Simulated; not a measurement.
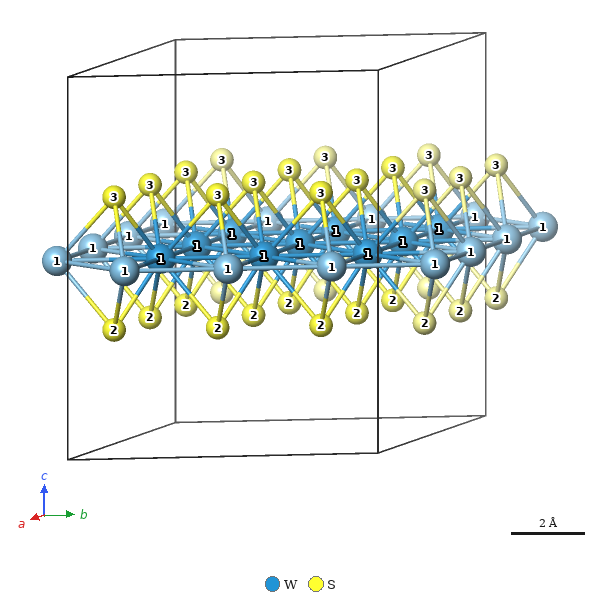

**Figure 1.** The structure as given in the input (ball-and-stick view of the 3 × 3 repeat of the cell, with the vacuum cut short, seen slightly off an axis; neighbours outside the cell are drawn fainter; atoms are numbered from 1 in the order of the input). An atom can appear more than once, as a periodic image.

**Single-point calculation, with input and output: WS$_{2}$**

WS$_{2}$ (P-6m2, 3 atoms in the cell), computed with DFT r2SCAN, scalar-relativistic, plane waves, PAW, no spin polarisation.

The structure derives from a Materials Project entry. It belongs to a series of runs on one base structure; here: ratio of the length along z to the lengths across it x 1.3, volume and fractional coordinates fixed. Figures and captions count atoms from 1; the log counts them from 0 in places.

**The input**
```yaml
crystal:
  lattice:
    - [2.9169297368, 0.0, 0.0]
    - [-1.4584648684, 2.5261352531, 0.0]
    - [0.0, 0.0, 20.1904846541]
  atoms:
    - { symbol: W, position: [0.3333333333, 0.6666666667, 0.0] }
    - { symbol: S, position: [0.6666666667, 0.3333333333, 0.90799949] }
    - { symbol: S, position: [0.6666666667, 0.3333333333, 0.09200051] }
basis:
  ecutwfc: 500
kpoints:
  mp_grid: { grid: [12, 12, 2] }
hamiltonian:
  xc: r2scan
scf:
  occupations: { method: gaussian, width: 0.05 }
output:
  forces: true
  stress: true
  eigenvalues: true
  write_density: true
  write_potential: true
  elf: true
  volumetric_format: npy
```

Run as:
```bash
dft run input.yaml --threads 1 --pin off --max-ram 2560MiB --backend cpu --events-out ev --progress --plain --runs-dir out
```

**What the program printed**
```
Engine: dft, aarch64-unknown-linux-gnu
Pseudopotentials: kind: paw
Pseudopotential: W, paw, valence charge 14, recommended cutoff 500 eV (meta_gga), W.paw
Pseudopotential: S, paw, valence charge 6, recommended cutoff 500 eV (meta_gga), S.paw
Functional definition: r2SCAN
  parameter k0 = 0.174
  parameter k1 = 0.065
  parameter a1 = 4.9479
  exchange = r2scan_x(k0 = k0, k1 = k1, a1 = a1)
  correlation = r2scan_c
Crystal: 3 atoms, lattice volume = 148.775 Å³
Basis set: ecut = 500 eV, 3793 PW (Γ), exchange–correlation on 96×96×600 points (64 copies of the dense FFT grid, shifted against one another)
Bands: 17, of which v1, the nominal top of the filled ones, is band 13 counted from 1 (12 counted from 0)
Symmetry: 12 space group operations
Space group: P-6m2 (ITA 187), of the structure as read, at distance tolerance 5.3e-5 Å
k-points: 38 of 288 (time reversal used)
Non-local potential: W, projectors of the file, l = 0: 3, l = 1: 2, l = 2: 2, l = 3: 1
Non-local potential: S, projectors of the file, l = 0: 2, l = 1: 2, l = 2: 2
PAW form: soft (Blöchl's): semilocal exchange-correlation on the pseudo side does not see the compensation charge
PAW frozen core: W, regenerated for the run's functional (the file was generated under x = pbe(κ = 0.804, μ = 0.2195149727645171), c = pbe(β = 0.06672455060314922))
PAW frozen core: S, regenerated for the run's functional (the file was generated under x = pbe(κ = 0.804, μ = 0.2195149727645171), c = pbe(β = 0.06672455060314922))
PAW one-centre angular grid: W, 590 points (default); XC on 160 Gauss nodes
PAW one-centre angular grid: S, 302 points (default); XC on 160 Gauss nodes
Initial density: superposition of atomic densities (neutral atoms: chi_scale 0, normalization atom), corrected by the library's trained network
Initial wavefunctions: pseudopotential atomic-orbital guess
Functional: x = r2scan, c = r2scan; τ floored in thin density (d = 2e-4 eV/Å³)
SCF iter   1: F=—  HF=-12209.927408 eV  |F-HF|=—  |Δ(HF+E_count)|=         —  Δρ=5.70e-3  dr2=4.97e-2  dr2_τ=6.43e-2  ethr=1.77e-3  ⟨swp⟩=9.7  Hψ=4725  notcnv=0
preconditioner: auto → none  [insulator: Δε(μ)=0.477 eV  Ē_g=8.891 eV  σ=0.050 eV  W_gap=1.00  n_scr=12 (ndim 8)  ℏωp=12.9 eV  f_vac=0.632  D(μ)=0.00/eV (n_scr^D=0)  ε∞_Penn≈3.1]
SCF iter   2: F=—  HF=-12210.034438 eV  |F-HF|=—  |Δ(HF+E_count)|=   1.07e-1  Δρ=6.11e-3  dr2=2.15e-1  dr2_τ=8.88e-3  ethr=1.91e-4  ⟨swp⟩=4.0  Hψ=1979  notcnv=0  recentre
SCF iter   3: F=—  HF=-12210.011382 eV  |F-HF|=—  |Δ(HF+E_count)|=   2.31e-2  Δρ=4.45e-3  dr2=4.25e-2  dr2_τ=9.23e-4  ethr=1.91e-4  ⟨swp⟩=3.1  Hψ=1211  notcnv=0
SCF iter   4: F=—  HF=-12210.014712 eV  |F-HF|=—  |Δ(HF+E_count)|=   3.33e-3  Δρ=2.18e-3  dr2=3.26e-3  dr2_τ=2.36e-4  ethr=1.63e-4  ⟨swp⟩=2.3  Hψ=1005  notcnv=0
SCF iter   5: F=—  HF=-12210.018494 eV  |F-HF|=—  |Δ(HF+E_count)|=   3.78e-3  Δρ=3.16e-4  dr2=7.55e-5  dr2_τ=4.02e-6  ethr=1.25e-5  ⟨swp⟩=2.9  Hψ=1442  notcnv=0
SCF iter   6: F=—  HF=-12210.018536 eV  |F-HF|=—  |Δ(HF+E_count)|=   4.19e-5  Δρ=1.03e-4  dr2=2.01e-5  dr2_τ=8.68e-7  ethr=2.91e-7  ⟨swp⟩=2.5  Hψ=1254  notcnv=0
SCF iter   7: F=—  HF=-12210.018543 eV  |F-HF|=—  |Δ(HF+E_count)|=   6.66e-6  Δρ=2.99e-5  dr2=8.82e-7  dr2_τ=7.00e-8  ethr=7.72e-8  ⟨swp⟩=2.6  Hψ=1067  notcnv=0
SCF iter   8: F=-12210.018545 eV  HF=-12210.018545 eV  |F-HF|=7.94e-8  |Δ(HF+E_count)|=   1.74e-6  Δρ=7.28e-6  dr2=5.87e-8  dr2_τ=6.57e-9  ethr=3.85e-10  ⟨swp⟩=12.5  Hψ=6875  notcnv=0
SCF 1 converged in 8 iterations: F = -12210.018545 eV  dr2 = 5.87e-8
  greatest PAW one-centre occupation: 0.999 electrons in one spin orbital (limit 2), on the W atom at site 0 (counted from 0), in its partial waves of l = 0
WARN: The output density's exchange-correlation potential varies sharply where the density is thin. Do not read a vacuum level from v_tot or v_xc, or from such a field of the output density. On a cell that repeats whose density bears no net charge and no dipole along the vacuum's axis use v_es (v_loc + v_h of the components); under efield.dipole_correction with no amplitude use v_es + v_field, which holds any external_charges[].barrier, or the levels of the report's work_function block, which leave it out; under a non-zero efield.amplitude the vacuum is tilted and has no level; on a cell that repeats and bears such a dipole with no correction it is tilted too, and efield.dipole_correction with no amplitude gives each side of its ramp a level where efield: is served; in a cell that repeats whose density bears a net charge (total_charge, or a fill off its count) it is curved and has none; of a slab under crystal.periodic whose density bears no net charge use v_es, which has a level on each side, short of where the two are joined; of another it falls or rises all the way out and has none; of a slab beside external_charges read slab_vacuum_level instead, which it has where they leave it neutral. The grid or the basis barely resolves most such structure, and the values can differ between equally converged runs; as a rule a tighter scf.convergence.dr2_threshold does not remove it. Where the density itself ripples (under the LDA too) a higher basis.ecutwfc lessens it. The files hold the spikes' plane waves up to the density's cutoff. Files: v_tot_of_output_density and the like, and their columns of v_z.tsv (output.write_potential); v_xc_of_output_density and the like, and their columns of v_comp_z.tsv (output.write_potential_components). Measured: with its Gaussian average of σ = 0.25 Å subtracted twice, the exchange-correlation potential is over 0.1 eV at 3026 of the grid points where the equally averaged density (valence and model cores) is under 1e-3 e/Å³, and 0.578 eV at the most among them, at an averaged density of 2.0e-9 e/Å³. The input density's (outcome.potential() and, of a run that writes arrays, v_tot and v_xc) is over 0.1 eV, so measured, at 450 points of its own thin density, 0.229 eV at the most. See output.write_potential in the manual, Limitations
SCF converged after 8 iterations
Free energy (F): -12210.018545 eV
Harris-Foulkes:  -12210.018545 eV  (|F-HF|=7.94e-8)
Internal energy: -12210.018545 eV  (E = F + TS)
E sigma→0 (E₀):  -12210.018545 eV
Fermi energy:    0.982941 eV
--- Per-component energies (eV) ---
  E_band       = -475.975029
  E_kinetic    = 666.021497
  E_local      = -17418.987056  (includes V_loc(G=0)·N_el)
  E_nonlocal   = 58.190280
  E_hartree    = 8394.674777
  E_xc         = -432.721699
  E_vxc        = -449.528067  (∫ρ·V_xc dr)
  E_paw        = -9812.063556  (= ΣΔE_a)
  E_vpaw       = -143.479841  (= ΣTr[D̂ρ^β])
  E_aug_tail   = -0.000043  (compensation charges beyond the density's cutoff)
  E_vtau       = 22.481047  (kinetic-family band-sum trace: ∫τ·v_τ [+ j·A + Jᵃ·Aᵃ] dr)
  E_ewald      = 6335.674737
  E_core_change = -0.807482  (= ΣΔE_core)
  E_smearing   = -0.000000  (= −TS)
  E_closure    = 0.000000  (closes the sum)
  Σ components = -12210.018545   (vs F -12210.018545, Δ=0.00e0)
--- Forces (eV/Å), atoms counted from 1 ---
  atom   1  W      0.00000000     0.00000000    -0.00000000
  atom   2  S     -0.00000000     0.00000000     3.33708111
  atom   3  S      0.00000000     0.00000000    -3.33708111
  max |Σ_I F_I| component: 7.40e-17 eV/Å
--- Stress (GPa, compression-positive) ---
        7.070711      -0.000000      -0.000000
        0.000000       7.070711       0.000000
       -0.000000       0.000000     -13.351094
  P = ⅓ Tr σ = 0.2634 GPa (2.634 kbar)
--- Band table (eV; the first three rows and the last of 38) ---
  k-point 0: bands = ["-75.3687", "-39.1166", "-38.5622", "-38.5622", "-15.3664", "-14.3484", "-6.9423", "-3.2683", "-1.6441", "-0.9872", "-0.9872", "0.7262", "0.7262", "3.7051", "3.7051", "4.2602", "4.2602"]
  k-point 1: bands = ["-75.3687", "-39.1166", "-38.5622", "-38.5622", "-15.3664", "-14.3484", "-6.9423", "-3.2683", "-1.6441", "-0.9872", "-0.9872", "0.7262", "0.7262", "3.7051", "3.7051", "4.2602", "4.2602"]
  k-point 2: bands = ["-75.3648", "-39.1075", "-38.6167", "-38.5747", "-15.2163", "-14.2505", "-6.7263", "-3.3235", "-1.5496", "-1.3696", "-0.8122", "0.3495", "0.4637", "3.1378", "3.5602", "4.0535", "4.4187"]
  k-point 37: bands = ["-75.3022", "-39.1178", "-39.0944", "-38.9619", "-11.9345", "-11.6219", "-5.4605", "-5.2551", "-4.3511", "-3.6207", "-3.2831", "-2.9271", "0.1892", "2.2787", "3.7003", "3.7284", "6.1874"]
```

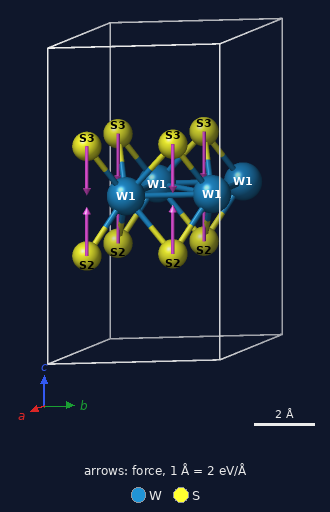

**Figure 2.** Forces on the atoms as pink arrows (ball-and-stick view of the 2 × 2 repeat of the cell, with the vacuum cut short, seen slightly off an axis; atoms are numbered from 1 in the order of the input). The largest act on S2, S3 (3.34 eV/Å). The geometry is not a stationary point of this energy.

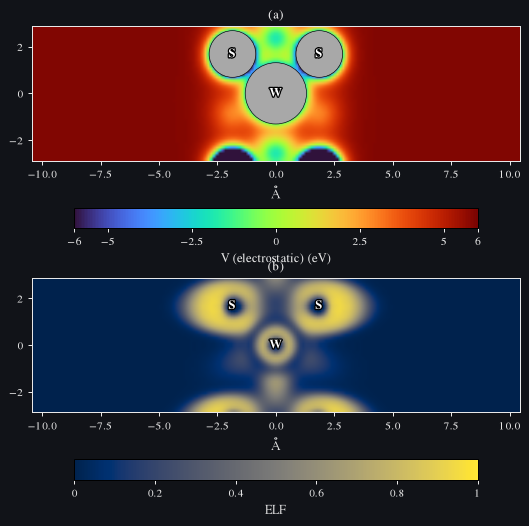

**Figure 3.** (a) electrostatic potential (local pseudopotential plus Hartree) felt by an electron; (b) ELF on the (110) plane of the conventional cell. Grey discs, where drawn, cover atomic cores. Atoms in the plane: W and S. W–S (2.51 Å): the ELF is about 0.45 at the midpoint. The ELF has a maximum of about 0.65 in the space between the atoms. The strong features right at W lie inside the PAW spheres (semicore, d or f shells) and say nothing about bonding. Outside the cores the potential energy rises away from the atoms and is highest about 2.9 Å from the nearest atoms; outside the discs it spans about 11 eV, and its zero is arbitrary. The fields are those of the smooth PAW valence density.

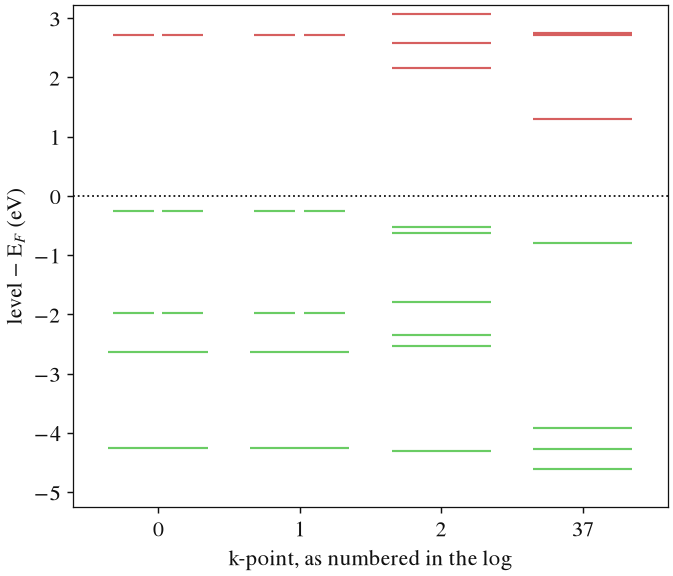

**Figure 4.** Kohn–Sham levels near the Fermi level (dotted) at the few k-points that the log prints; levels within 0.02 eV of each other stand side by side. Among these points the highest filled and lowest empty levels are 1.55 eV apart; the gap on the full mesh, 0.52 eV, has an edge at a point that isn't printed.

**Key numbers**

| quantity | value |
| --- | --- |
| outcome | converged |
| space group (tolerance 0.01 Å) | P-6m2 (187) |
| electrons treated | 26 |
| free energy | −12210.0185 eV |
| Fermi energy | 0.983 eV |
| gap on the k-point mesh | 0.52 eV |
| pressure | 0.26 GPa |
| largest force (length of the vector) | 3.337 eV/Å |
| hardware | 1 thread of Arm Neoverse V2, 24 GiB of memory available, shared host |
| wall time | 22 s |
| peak memory | 0.7 GiB |

Warnings of the run: the exchange-correlation potential is rough where the density is thin. Spin–orbit coupling is left out, which matters for W.
